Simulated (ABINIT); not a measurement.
## Run report: BaZrO3, optical-spectrum calculation (part 1 of 2)

- system: BaZrO3 (Pm-3m, 5 atoms in the cell)
- method: Kohn-Sham DFT of a periodic cell, PBE, PseudoDojo NC SR PBE v0.4.1 standard, no spin polarisation (ABINIT 10.8.3)

The structure derives from an entry of the Crystallography Open Database.

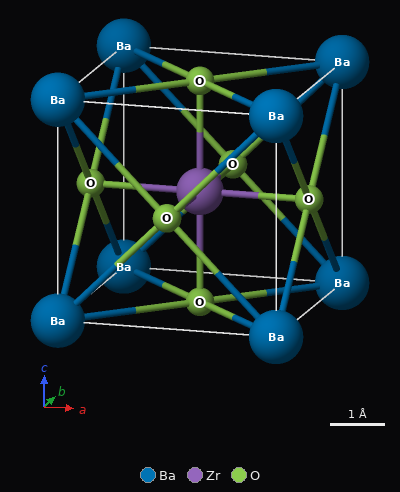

*The structure as given in the input (ball-and-stick view of the cell of the calculation, seen slightly off an axis).*

### The input
```
# Datasets
ndtset 3

# Pseudopotentials
pp_dirpath "./"
pseudos "Ba.upf, Zr.upf, O.upf"

# Structure
acell 4.22892041 4.22892041 4.22892041 Angstrom
rprim
     1.0000000000     0.0000000000     0.0000000000
     0.0000000000     1.0000000000     0.0000000000
     0.0000000000     0.0000000000     1.0000000000
ntypat 3
znucl 56 40 8
natom 5
typat 1 2 3 3 3
chkprim 0
chksymtnons 0
tolsym 1.0e-6
xred
            0.0            0.0            0.0
            1/2            1/2            1/2
            1/2            1/2            0.0
            1/2            0.0            1/2
            0.0            1/2            1/2

# Plane-wave basis
ecut 42.0
ecutsm 0.5

# k points
ngkpt 8 8 8
nshiftk 1
shiftk 0.5 0.5 0.5
istwfk *1

# Exchange and correlation
ixc 11

# Bands and occupations
occopt 1

# SCF cycle
nstep 80
diemac 6.0

# Output
iomode 3
prteig 0
prtebands 0

# Dataset 1: ground state
nband1 20
tolvrs1 1.0e-12
prtden1 1
prtwf1 0
kptopt1 1

# Dataset 2: empty bands at fixed density
iscf2 -2
getden2 1
nband2 30
nbdbuf2 4
tolwfr2 1.0e-12
nstep2 120
prtden2 0
kptopt2 1

# Dataset 3: wave functions and velocity matrix elements in the full zone
optdriver3 8
wfk_task3 "wfk_optics_fullbz"
getwfk3 2
nband3 26
kptopt3 1
prtevk3 1
inclvkb3 2
```

### File optic.abi
```
&FILES
 ddkfile_1 = 'runo_DS3_1_EVK.nc',
 ddkfile_2 = 'runo_DS3_2_EVK.nc',
 ddkfile_3 = 'runo_DS3_3_EVK.nc',
 wfkfile = 'runo_DS3_WFK.nc'
/
&PARAMETERS
 broadening = 0.007350,
 domega = 0.002,
 maxomega = 0.8,
 scissor = 0.018375,
 tolerance = 0.002
/
&COMPUTATIONS
 num_lin_comp = 1,
 lin_comp = 11,
 num_nonlin_comp = 0
/
```

Machine: 1 thread of Intel Xeon @ 2.90GHz (Ice Lake), 32 GiB of memory available, shared host.

Launched with:
```bash
abinit run.abi > log 2>&1
optic optic.abi > optic.log 2>&1
```

### Log
```
.Version 10.8.3 of ABINIT
 DATASET    1 : space group Pm -3 m (#221); Bravais cP (primitive cubic)
================================================================================
 Values of the parameters that define the memory need for DATASET  1.
     intxc =       0    ionmov =       0      iscf =       7    lmnmax =       6
     lnmax =       6     mgfft =      48  mpssoang =       3    mqgrid =    3001
     natom =       5  nloc_mem =       1    nspden =       1   nspinor =       1
    nsppol =       1      nsym =      48    n1xccc =    2501    ntypat =       3
    occopt =       1   xclevel =       2
       mpw =        6665          nfft =      110592          nkpt =          20
================================================================================
================================================================================

 DATASET    2 : space group Pm -3 m (#221); Bravais cP (primitive cubic)
================================================================================
 Values of the parameters that define the memory need for DATASET  2.
     intxc =       0    ionmov =       0      iscf =      -2    lmnmax =       6
     lnmax =       6     mgfft =      48  mpssoang =       3    mqgrid =    3001
     natom =       5  nloc_mem =       1    nspden =       1   nspinor =       1
    nsppol =       1      nsym =      48    n1xccc =    2501    ntypat =       3
    occopt =       1   xclevel =       2
       mpw =        6665          nfft =      110592          nkpt =          20
================================================================================
================================================================================

 DATASET    3 : space group Pm -3 m (#221); Bravais cP (primitive cubic)
================================================================================
 Values of the parameters that define the memory need for DATASET  3.
     intxc =       0    ionmov =       0      iscf =       7    lmnmax =       6
     lnmax =       6     mgfft =      48  mpssoang =       3    mqgrid =    3001
     natom =       5  nloc_mem =       1    nspden =       1   nspinor =       1
    nsppol =       1      nsym =      48    n1xccc =    2501    ntypat =       3
    occopt =       1   xclevel =       2
       mpw =        6665          nfft =      110592          nkpt =          20
================================================================================
================================================================================

--------------------------------------------------------------------------------
------------- Echo of variables that govern the present computation ------------
--------------------------------------------------------------------------------
 -outvars: echo values of preprocessed input variables --------
            acell      7.9915013832E+00  7.9915013832E+00  7.9915013832E+00 Bohr
              amu      1.37327000E+02  9.12240000E+01  1.59994000E+01
          chkprim           0
      chksymtnons           0
           diemac      6.00000000E+00
             ecut      4.20000000E+01 Hartree
           ecutsm      5.00000000E-01 Hartree
           getden1          0
           getden2          1
           getden3          0
           getwfk1          0
           getwfk2          0
           getwfk3          2
             iscf1          7
             iscf2         -2
             iscf3          7
              ixc          11
           jdtset        1    2    3
         kptrlatt        8    0    0      0    8    0      0    0    8
          kptrlen      6.39320111E+01
            natom           5
            nband1         20
            nband2         30
            nband3         26
           nbdbuf1          0
           nbdbuf2          4
           nbdbuf3          0
           ndtset           3
            ngfft          48      48      48
             nkpt          20
            nstep1         80
            nstep2        120
            nstep3         80
             nsym          48
           ntypat           3
        optdriver1          0
        optdriver2          0
        optdriver3          8
           prtden1          1
           prtden2          0
           prtden3          1
        prtebands           0
           prteig           0
           prtevk1          0
           prtevk2          0
           prtevk3          1
            prtwf1          0
            prtwf2          1
            prtwf3          1
           shiftk      5.00000000E-01  5.00000000E-01  5.00000000E-01
          spgroup         221
           tolsym      1.00000000E-06
           tolvrs1     1.00000000E-12
           tolvrs2     0.00000000E+00
           tolvrs3     0.00000000E+00
           tolwfr1     0.00000000E+00
           tolwfr2     1.00000000E-12
           tolwfr3     0.00000000E+00
            typat      1  2  3  3  3
         wfk_task1          0
         wfk_task2          0
         wfk_task3          7
           xangst      0.0000000000E+00  0.0000000000E+00  0.0000000000E+00
                       2.1144602050E+00  2.1144602050E+00  2.1144602050E+00
                       2.1144602050E+00  2.1144602050E+00  0.0000000000E+00
                       2.1144602050E+00  0.0000000000E+00  2.1144602050E+00
                       0.0000000000E+00  2.1144602050E+00  2.1144602050E+00
            xcart      0.0000000000E+00  0.0000000000E+00  0.0000000000E+00
                       3.9957506916E+00  3.9957506916E+00  3.9957506916E+00
                       3.9957506916E+00  3.9957506916E+00  0.0000000000E+00
                       3.9957506916E+00  0.0000000000E+00  3.9957506916E+00
                       0.0000000000E+00  3.9957506916E+00  3.9957506916E+00
             xred      0.0000000000E+00  0.0000000000E+00  0.0000000000E+00
                       5.0000000000E-01  5.0000000000E-01  5.0000000000E-01
                       5.0000000000E-01  5.0000000000E-01  0.0000000000E+00
                       5.0000000000E-01  0.0000000000E+00  5.0000000000E-01
                       0.0000000000E+00  5.0000000000E-01  5.0000000000E-01
            znucl       56.00000   40.00000    8.00000

================================================================================

 chkinp: Checking input parameters for consistency, jdtset=   1.

 chkinp: Checking input parameters for consistency, jdtset=   2.

 chkinp: Checking input parameters for consistency, jdtset=   3.

================================================================================
== DATASET  1 ==================================================================

--- !DatasetInfo
iteration_state: {dtset: 1, }
dimensions: {natom: 5, nkpt: 20, mband: 20, nsppol: 1, nspinor: 1, nspden: 1, mpw: 6665, }
cutoff_energies: {ecut:  42.0, pawecutdg:  -1.0, }
electrons: {nelect:   4.00000000E+01, charge:   0.00000000E+00, occopt:   1.00000000E+00, tsmear:   1.00000000E-02, }
meta: {optdriver: 0, ionmov: 0, optcell: 0, iscf: 7, paral_kgb: 0, }
...

 Exchange-correlation functional for the present dataset will be:
  GGA: Perdew-Burke-Ernzerhof functional - ixc=11
  J.P.Perdew, K.Burke, M.Ernzerhof, PRL 77, 3865 (1996)

 Real(R)+Recip(G) space primitive vectors, cartesian coordinates (Bohr,Bohr^-1):
 R(1)=  7.9915014  0.0000000  0.0000000  G(1)=  0.1251329  0.0000000  0.0000000
 R(2)=  0.0000000  7.9915014  0.0000000  G(2)=  0.0000000  0.1251329  0.0000000
 R(3)=  0.0000000  0.0000000  7.9915014  G(3)=  0.0000000  0.0000000  0.1251329
 Unit cell volume ucvol=  5.1037000E+02 bohr^3
 Angles (23,13,12)=  9.00000000E+01  9.00000000E+01  9.00000000E+01 degrees

 getcut: wavevector=  0.0000  0.0000  0.0000  ngfft=  48  48  48
         ecut(hartree)=     42.000   => boxcut(ratio)=   2.05884

--- Pseudopotential description ------------------------------------------------
- pspini: atom type   1  psp file is ./Ba.upf
  56.00000  10.00000  171031                  znucl, zion, pspdat
12 -101130 2 -1 1958                          pspcod,pspxc,lmax,lloc,mmax
     nproj     2     2     2

- pspini: atom type   2  psp file is ./Zr.upf
  40.00000  12.00000  171031                  znucl, zion, pspdat
12 -101130 2 -1 1622                          pspcod,pspxc,lmax,lloc,mmax
     nproj     2     2     2

- pspini: atom type   3  psp file is ./O.upf
   8.00000   6.00000  171031                  znucl, zion, pspdat
12 -101130 2 -1 936                           pspcod,pspxc,lmax,lloc,mmax
     nproj     2     2     1

   2.56546439E+03                                ecore*ucvol(ha*bohr**3)
--------------------------------------------------------------------------------

================================================================================

--- !BeginCycle
iteration_state: {dtset: 1, }
solver: {iscf: 7, nstep: 80, nline: 4, wfoptalg: 0, }
tolerances: {tolvrs: 1.00E-12, }
...

     iter   Etot(hartree)      deltaE(h)  residm     vres2
 ETOT  1  -128.21474517441    -1.282E+02 2.295E-01 7.539E+02
 ETOT  2  -128.46299813240    -2.483E-01 1.074E-01 6.412E+02
 ETOT  3  -128.64770497144    -1.847E-01 7.653E-03 1.509E+02
 ETOT  4  -128.68329718539    -3.559E-02 3.288E-04 1.278E+01
 ETOT  5  -128.68566718467    -2.370E-03 2.935E-05 2.338E+00
 ETOT  6  -128.68622091535    -5.537E-04 2.709E-06 1.946E-03
 ETOT  7  -128.68622320920    -2.294E-06 3.664E-07 3.779E-03
 ETOT  8  -128.68622315915     5.006E-08 1.410E-08 1.965E-03
 ETOT  9  -128.68622363841    -4.793E-07 4.259E-09 1.001E-05
 ETOT 10  -128.68622364151    -3.094E-09 3.760E-10 7.500E-07
 ETOT 11  -128.68622364184    -3.358E-10 2.873E-11 1.455E-08
 ETOT 12  -128.68622364185    -4.434E-12 4.014E-12 1.227E-09
 ETOT 13  -128.68622364185    -5.087E-12 3.126E-13 5.554E-10
 ETOT 14  -128.68622364185    -3.098E-12 4.002E-14 2.898E-11
 ETOT 15  -128.68622364185     6.906E-12 3.486E-15 8.871E-13

 At SCF step   15       vres2   =  8.87E-13 < tolvrs=  1.00E-12 =>converged.

 Cartesian components of stress tensor (hartree/bohr^3)
  sigma(1 1)=  6.49023597E-07  sigma(3 2)=  0.00000000E+00
  sigma(2 2)=  6.49023597E-07  sigma(3 1)=  0.00000000E+00
  sigma(3 3)=  6.49023597E-07  sigma(2 1)=  0.00000000E+00
```

Cost: the ABINIT run behind this (5 atoms in its input) took 6.3 min on one thread of Intel Xeon Platinum 8375C (Ice Lake). The machine was shared with other jobs.
